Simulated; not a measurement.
# Band structure of AgCl

AgCl (space group Fm3̄m, No. 225), with a = 5.613 Å. The plot shows bands taken from a PBE calculation by the program (a plane-wave cutoff of 420 eV and 8 × 8 × 8 k-points). Dots are the computed points. Zero is the top of the valence band.

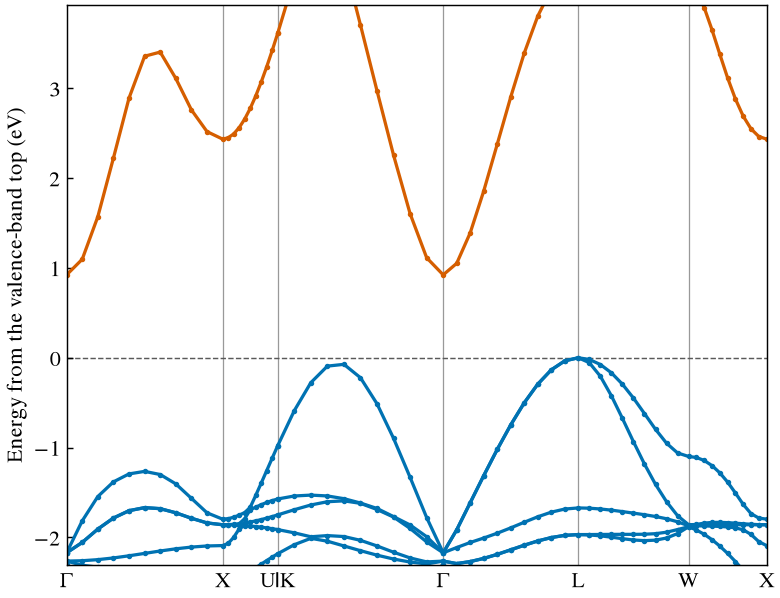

On the lines shown, the highest filled state is at L, the lowest empty one at Γ. The gap between them is 0.92 eV and indirect; the smallest vertical gap is 2.89 eV, between Γ and K (about 10 % of the way from Γ). Gaps from PBE tend to fall short of measured ones, often by a third or more. The run leaves out spin–orbit coupling, which splits some of these bands by up to a few tenths of an eV.

| point | highest filled (eV) | lowest empty (eV) | difference (eV) |
| --- | --- | --- | --- |
| Γ | −2.17 | 0.92 | 3.09 |
| X | −1.80 | 2.43 | 4.23 |
| U | −0.98 | 3.61 | 4.59 |
| K | −0.98 | 3.61 | 4.59 |
| L | 0.00 | 4.33 | 4.33 |
| W | −1.10 | 4.15 | 5.24 |

Some of these levels lie outside the frame of the plot.

Run time: 2.9 s on 1 × NVIDIA H100 80GB HBM3 (shared by up to 6 runs) with 3 threads of AMD EPYC 7R13 (Zen 3), shared host (SCF and bands, PBE, AgCl, 2 atoms, k-mesh 8×8×8, cutoff 420 eV).
